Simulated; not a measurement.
# CdS: ε₂ with and without spin–orbit coupling

Greenockite (CdS), space group P6₃mc (No. 186), a = 4.150 Å and c = 6.737 Å. Both runs use PBE on 9 × 9 × 4 k-points, from independent transitions between the bands; one adds spin–orbit coupling. The plot shows ε₂ for a field across the optic axis.

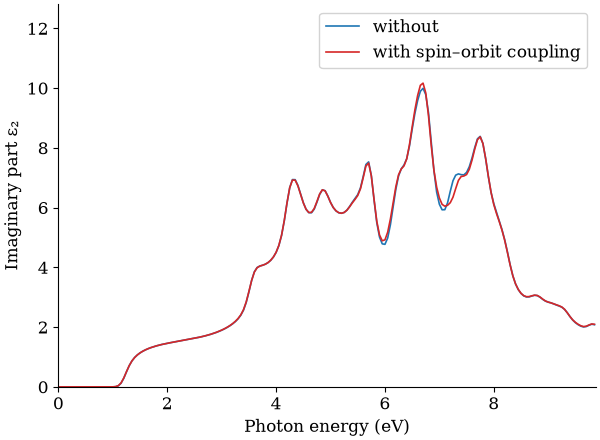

| run | smallest vertical gap (eV) | ε∞, field across the optic axis | one peak of ε₂ (eV) |
| --- | --- | --- | --- |
| without | 1.20 | 6.38 | 6.7 |
| with spin–orbit coupling | 1.18 | 6.38 | 6.7 |

The coupling changes the smallest vertical gap by −0.02 eV. In the range drawn the two curves lie at most 5 % of the tallest peak apart. Small bumps can be left over from the k-mesh. The attraction between electron and hole is left out; it would move strength to lower energies. Local fields are left out. PBE as a rule gives too small a gap.

Unless a measurement is named, the values are calculated.

Wall times of the underlying runs (SCF and optical response, CdS, 4 atoms, k-mesh 6×6×4, cutoff 420 eV, dense mesh 9×9×4), all on 4 threads of Arm Neoverse N1, shared host:

| level | wall time |
| --- | --- |
| PBE | 2.1 min |
| PBE, spin-orbit | 25 min |
